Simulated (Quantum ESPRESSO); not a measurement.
# FeSi₂: band-structure run (part 1 of 2)

The run: band-structure run of FeSi₂ (3 atoms in the cell). Method and program: Kohn-Sham DFT of a periodic cell, LDA, GBRV 1.5 LDA, spin-polarised (Quantum ESPRESSO 7.5).

The structure derives from an entry of the Crystallography Open Database.

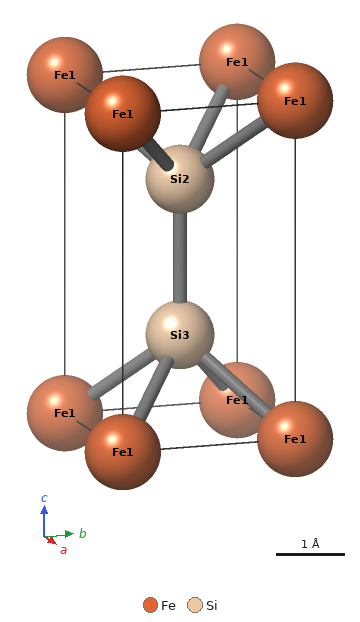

Figure 1. The input geometry (ball-and-stick view of the cell of the calculation, seen slightly off an axis; atoms are numbered from 1 in the order of the input). Near neighbours in the crystal (not all of them lie inside the picture): Fe has 8 Si at 2.35 Å; Si has 4 Fe at 2.35 Å and 1 Si at 2.36 Å.

**Input file**
```
&CONTROL
  calculation = 'scf'
  prefix = 'pwscf'
  outdir = './tmp'
  pseudo_dir = './pseudo'
  tprnfor = .true.
  tstress = .true.
  disk_io = 'low'
/
&SYSTEM
  ibrav = 0
  celldm(1) = 8
  nat = 3
  ntyp = 2
  ecutwfc = 56
  ecutrho = 448
  nbnd = 22
  occupations = 'smearing'
  smearing = 'fd'
  degauss = 0.00367493
  nspin = 2
  starting_magnetization(1) = 0.1875
  starting_magnetization(2) = 0
/
&ELECTRONS
  conv_thr = 6d-10
  electron_maxstep = 120
  mixing_beta = 0.3
/
ATOMIC_SPECIES
Fe    55.8450 fe_lda_v1.5.uspp.F.UPF
Si    28.0850 si_lda_v1.uspp.F.UPF
CELL_PARAMETERS alat
  0.6340031148119   0.0000000000000   0.0000000000000
  0.0000000000000   0.6340031148119   0.0000000000000
  0.0000000000000   0.0000000000000   1.2113144458851
ATOMIC_POSITIONS crystal
Fe     0.0000000000    0.0000000000    0.0000000000
Si     0.5000000000    0.5000000000    0.7300000000
Si     0.5000000000    0.5000000000    0.2700000000
K_POINTS automatic
10 10 5 0 0 0
```

**File bands.in**
```
&CONTROL
  calculation = 'bands'
  prefix = 'pwscf'
  outdir = './tmp'
  pseudo_dir = './pseudo'
  disk_io = 'low'
  verbosity = 'high'
/
&SYSTEM
  ibrav = 0
  celldm(1) = 8
  nat = 3
  ntyp = 2
  ecutwfc = 56
  ecutrho = 448
  nbnd = 22
  occupations = 'smearing'
  smearing = 'fd'
  degauss = 0.00367493
  nspin = 2
  starting_magnetization(1) = 0.1875
  starting_magnetization(2) = 0
/
&ELECTRONS
  conv_thr = 1d-08
  electron_maxstep = 120
  mixing_beta = 0.3
  diago_full_acc = .true.
  startingwfc = 'random'
/
ATOMIC_SPECIES
Fe    55.8450 fe_lda_v1.5.uspp.F.UPF
Si    28.0850 si_lda_v1.uspp.F.UPF
CELL_PARAMETERS alat
  0.6340031148119   0.0000000000000   0.0000000000000
  0.0000000000000   0.6340031148119   0.0000000000000
  0.0000000000000   0.0000000000000   1.2113144458851
ATOMIC_POSITIONS crystal
Fe     0.0000000000    0.0000000000    0.0000000000
Si     0.5000000000    0.5000000000    0.7300000000
Si     0.5000000000    0.5000000000    0.2700000000
K_POINTS crystal
60
 0.0000000000  0.0000000000  0.0000000000 1
 0.0000000000  0.0833333333  0.0000000000 1
 0.0000000000  0.1666666667  0.0000000000 1
 0.0000000000  0.2500000000  0.0000000000 1
 0.0000000000  0.3333333333  0.0000000000 1
 0.0000000000  0.4166666667  0.0000000000 1
 0.0000000000  0.5000000000  0.0000000000 1
 0.0833333333  0.5000000000  0.0000000000 1
 0.1666666667  0.5000000000  0.0000000000 1
 0.2500000000  0.5000000000  0.0000000000 1
 0.3333333333  0.5000000000  0.0000000000 1
 0.4166666667  0.5000000000  0.0000000000 1
 0.5000000000  0.5000000000  0.0000000000 1
 0.4500000000  0.4500000000  0.0000000000 1
 0.4000000000  0.4000000000  0.0000000000 1
 0.3500000000  0.3500000000  0.0000000000 1
 0.3000000000  0.3000000000  0.0000000000 1
 0.2500000000  0.2500000000  0.0000000000 1
 0.2000000000  0.2000000000  0.0000000000 1
 0.1500000000  0.1500000000  0.0000000000 1
 0.1000000000  0.1000000000  0.0000000000 1
 0.0500000000  0.0500000000  0.0000000000 1
 0.0000000000  0.0000000000  0.0000000000 1
 0.0000000000  0.0000000000  0.1666666667 1
 0.0000000000  0.0000000000  0.3333333333 1
 0.0000000000  0.0000000000  0.5000000000 1
 0.0000000000  0.0714285714  0.5000000000 1
 0.0000000000  0.1428571429  0.5000000000 1
 0.0000000000  0.2142857143  0.5000000000 1
 0.0000000000  0.2857142857  0.5000000000 1
 0.0000000000  0.3571428571  0.5000000000 1
 0.0000000000  0.4285714286  0.5000000000 1
 0.0000000000  0.5000000000  0.5000000000 1
 0.0714285714  0.5000000000  0.5000000000 1
 0.1428571429  0.5000000000  0.5000000000 1
 0.2142857143  0.5000000000  0.5000000000 1
 0.2857142857  0.5000000000  0.5000000000 1
 0.3571428571  0.5000000000  0.5000000000 1
 0.4285714286  0.5000000000  0.5000000000 1
 0.5000000000  0.5000000000  0.5000000000 1
 0.4545454545  0.4545454545  0.5000000000 1
 0.4090909091  0.4090909091  0.5000000000 1
 0.3636363636  0.3636363636  0.5000000000 1
 0.3181818182  0.3181818182  0.5000000000 1
 0.2727272727  0.2727272727  0.5000000000 1
 0.2272727273  0.2272727273  0.5000000000 1
 0.1818181818  0.1818181818  0.5000000000 1
 0.1363636364  0.1363636364  0.5000000000 1
 0.0909090909  0.0909090909  0.5000000000 1
 0.0454545455  0.0454545455  0.5000000000 1
 0.0000000000  0.0000000000  0.5000000000 1
 0.0000000000  0.5000000000  0.0000000000 1
 0.0000000000  0.5000000000  0.1666666667 1
 0.0000000000  0.5000000000  0.3333333333 1
 0.0000000000  0.5000000000  0.5000000000 1
 0.5000000000  0.5000000000  0.0000000000 1
 0.5000000000  0.5000000000  0.1250000000 1
 0.5000000000  0.5000000000  0.2500000000 1
 0.5000000000  0.5000000000  0.3750000000 1
 0.5000000000  0.5000000000  0.5000000000 1
```

Run as:
```bash
OMP_NUM_THREADS=1 mpirun -n 2 pw.x -nk 2 -in pw.in > pw.out
OMP_NUM_THREADS=1 mpirun -n 2 pw.x -nk 2 -in bands.in > bands.out
```

**Output**
```
This program is part of the open-source Quantum ESPRESSO suite
     for quantum simulation of materials; please cite
         "P. Giannozzi et al., J. Phys.:Condens. Matter 21 395502 (2009);
         "P. Giannozzi et al., J. Phys.:Condens. Matter 29 465901 (2017);
         "P. Giannozzi et al., J. Chem. Phys. 152 154105 (2020);
          URL
     in publications or presentations arising from this work. More details at

     Message from routine setup:
     using ibrav=0 with symmetry is DISCOURAGED, use correct ibrav instead

     K-points division:     npool     =       2
     Subspace diagonalization in iterative solution of the eigenvalue problem:
     a serial algorithm will be used

     G-vector sticks info
     --------------------
     sticks:   dense  smooth     PW     G-vecs:    dense   smooth      PW
     Sum         917     457    145                39909    14039    2481

     Using Slab Decomposition

     bravais-lattice index     =            0
     lattice parameter (alat)  =       8.0000  a.u.
     unit-cell volume          =     249.2927 (a.u.)^3
     number of atoms/cell      =            3
     number of atomic types    =            2
     number of electrons       =        24.00
     number of Kohn-Sham states=           22
     kinetic-energy cutoff     =      56.0000  Ry
     charge density cutoff     =     448.0000  Ry
     scf convergence threshold =      6.0E-10
     mixing beta               =       0.3000
     number of iterations used =            8  plain     mixing
     Exchange-correlation= SLA  PZ   NOGX NOGC
                           (   1   1   0   0   0   0   0)

     celldm(1)=   8.000000  celldm(2)=   0.000000  celldm(3)=   0.000000
     celldm(4)=   0.000000  celldm(5)=   0.000000  celldm(6)=   0.000000

     crystal axes: (cart. coord. in units of alat)
               a(1) = (   0.634003   0.000000   0.000000 )
               a(2) = (   0.000000   0.634003   0.000000 )
               a(3) = (   0.000000   0.000000   1.211314 )

     reciprocal axes: (cart. coord. in units 2 pi/alat)
               b(1) = (  1.577279  0.000000  0.000000 )
               b(2) = (  0.000000  1.577279  0.000000 )
               b(3) = (  0.000000  0.000000  0.825549 )

     PseudoPot. # 1 for Fe read from file:
     fe_lda_v1.5.uspp.F.UPF
     Pseudo is Ultrasoft + core correction, Zval = 16.0
     Generated by new atomic code, or converted to UPF format
     Using radial grid of  861 points,  6 beta functions with:
                l(1) =   0
                l(2) =   0
                l(3) =   1
                l(4) =   1
                l(5) =   2
                l(6) =   2
     Q(r) pseudized with  8 coefficients,  rinner =    1.000   1.000   1.000
                                                       1.000   1.000

     PseudoPot. # 2 for Si read from file:
     si_lda_v1.uspp.F.UPF
     Pseudo is Ultrasoft + core correction, Zval =  4.0
     Generated by new atomic code, or converted to UPF format
     Using radial grid of  899 points,  6 beta functions with:
                l(1) =   0
                l(2) =   0
                l(3) =   1
                l(4) =   1
                l(5) =   2
                l(6) =   2
     Q(r) pseudized with  8 coefficients,  rinner =    0.900   0.900   0.900
                                                       0.900   0.900

     atomic species   valence    mass     pseudopotential
     Fe               16.00    55.84500     Fe( 1.00)
     Si                4.00    28.08500     Si( 1.00)

     Starting magnetic structure
     atomic species   magnetization
     Fe              0.188
     Si              0.000

     16 Sym. Ops., with inversion, found

   Cartesian axes

     site n.     atom                  positions (alat units)
         1        Fe     tau(   1) = (   0.0000000   0.0000000   0.0000000  )
         2        Si     tau(   2) = (   0.3170016   0.3170016   0.8842595  )
         3        Si     tau(   3) = (   0.3170016   0.3170016   0.3270549  )

     number of k points=    63  Fermi-Dirac smearing, width (Ry)=  0.0037
                       cart. coord. in units 2pi/alat
        k(    1) = (   0.0000000   0.0000000   0.0000000), wk =   0.0020000
        k(    2) = (   0.0000000   0.0000000   0.1651099), wk =   0.0040000
        k(    3) = (   0.0000000   0.0000000   0.3302198), wk =   0.0040000
        k(    4) = (   0.0000000   0.1577279   0.0000000), wk =   0.0080000
        k(    5) = (   0.0000000   0.1577279   0.1651099), wk =   0.0160000
        k(    6) = (   0.0000000   0.1577279   0.3302198), wk =   0.0160000
        k(    7) = (   0.0000000   0.3154559   0.0000000), wk =   0.0080000
        k(    8) = (   0.0000000   0.3154559   0.1651099), wk =   0.0160000
        k(    9) = (   0.0000000   0.3154559   0.3302198), wk =   0.0160000
        k(   10) = (   0.0000000   0.4731838   0.0000000), wk =   0.0080000
        k(   11) = (   0.0000000   0.4731838   0.1651099), wk =   0.0160000
        k(   12) = (   0.0000000   0.4731838   0.3302198), wk =   0.0160000
        k(   13) = (   0.0000000   0.6309117   0.0000000), wk =   0.0080000
        k(   14) = (   0.0000000   0.6309117   0.1651099), wk =   0.0160000
        k(   15) = (   0.0000000   0.6309117   0.3302198), wk =   0.0160000
        k(   16) = (   0.0000000  -0.7886397   0.0000000), wk =   0.0040000
        k(   17) = (   0.0000000  -0.7886397   0.1651099), wk =   0.0080000
        k(   18) = (   0.0000000  -0.7886397   0.3302198), wk =   0.0080000
        k(   19) = (   0.1577279   0.1577279   0.0000000), wk =   0.0080000
        k(   20) = (   0.1577279   0.1577279   0.1651099), wk =   0.0160000
        k(   21) = (   0.1577279   0.1577279   0.3302198), wk =   0.0160000
        k(   22) = (   0.1577279   0.3154559   0.0000000), wk =   0.0160000
        k(   23) = (   0.1577279   0.3154559   0.1651099), wk =   0.0320000
        k(   24) = (   0.1577279   0.3154559   0.3302198), wk =   0.0320000
        k(   25) = (   0.1577279   0.4731838   0.0000000), wk =   0.0160000
        k(   26) = (   0.1577279   0.4731838   0.1651099), wk =   0.0320000
        k(   27) = (   0.1577279   0.4731838   0.3302198), wk =   0.0320000
        k(   28) = (   0.1577279   0.6309117   0.0000000), wk =   0.0160000
        k(   29) = (   0.1577279   0.6309117   0.1651099), wk =   0.0320000
        k(   30) = (   0.1577279   0.6309117   0.3302198), wk =   0.0320000
        k(   31) = (   0.1577279  -0.7886397   0.0000000), wk =   0.0080000
        k(   32) = (   0.1577279  -0.7886397   0.1651099), wk =   0.0160000
        k(   33) = (   0.1577279  -0.7886397   0.3302198), wk =   0.0160000
        k(   34) = (   0.3154559   0.3154559   0.0000000), wk =   0.0080000
        k(   35) = (   0.3154559   0.3154559   0.1651099), wk =   0.0160000
        k(   36) = (   0.3154559   0.3154559   0.3302198), wk =   0.0160000
        k(   37) = (   0.3154559   0.4731838   0.0000000), wk =   0.0160000
        k(   38) = (   0.3154559   0.4731838   0.1651099), wk =   0.0320000
        k(   39) = (   0.3154559   0.4731838   0.3302198), wk =   0.0320000
        k(   40) = (   0.3154559   0.6309117   0.0000000), wk =   0.0160000
        k(   41) = (   0.3154559   0.6309117   0.1651099), wk =   0.0320000
        k(   42) = (   0.3154559   0.6309117   0.3302198), wk =   0.0320000
        k(   43) = (   0.3154559  -0.7886397   0.0000000), wk =   0.0080000
        k(   44) = (   0.3154559  -0.7886397   0.1651099), wk =   0.0160000
        k(   45) = (   0.3154559  -0.7886397   0.3302198), wk =   0.0160000
        k(   46) = (   0.4731838   0.4731838   0.0000000), wk =   0.0080000
        k(   47) = (   0.4731838   0.4731838   0.1651099), wk =   0.0160000
        k(   48) = (   0.4731838   0.4731838   0.3302198), wk =   0.0160000
        k(   49) = (   0.4731838   0.6309117   0.0000000), wk =   0.0160000
        k(   50) = (   0.4731838   0.6309117   0.1651099), wk =   0.0320000
        k(   51) = (   0.4731838   0.6309117   0.3302198), wk =   0.0320000
        k(   52) = (   0.4731838  -0.7886397   0.0000000), wk =   0.0080000
        k(   53) = (   0.4731838  -0.7886397   0.1651099), wk =   0.0160000
        k(   54) = (   0.4731838  -0.7886397   0.3302198), wk =   0.0160000
        k(   55) = (   0.6309117   0.6309117   0.0000000), wk =   0.0080000
        k(   56) = (   0.6309117   0.6309117   0.1651099), wk =   0.0160000
        k(   57) = (   0.6309117   0.6309117   0.3302198), wk =   0.0160000
        k(   58) = (   0.6309117  -0.7886397   0.0000000), wk =   0.0080000
        k(   59) = (   0.6309117  -0.7886397   0.1651099), wk =   0.0160000
        k(   60) = (   0.6309117  -0.7886397   0.3302198), wk =   0.0160000
```

Time and hardware: the LDA band structure behind this (3 atoms in its input) took 81 s of wall time on 2 MPI ranks of Arm Neoverse V2. The host was shared, so the time is rough.
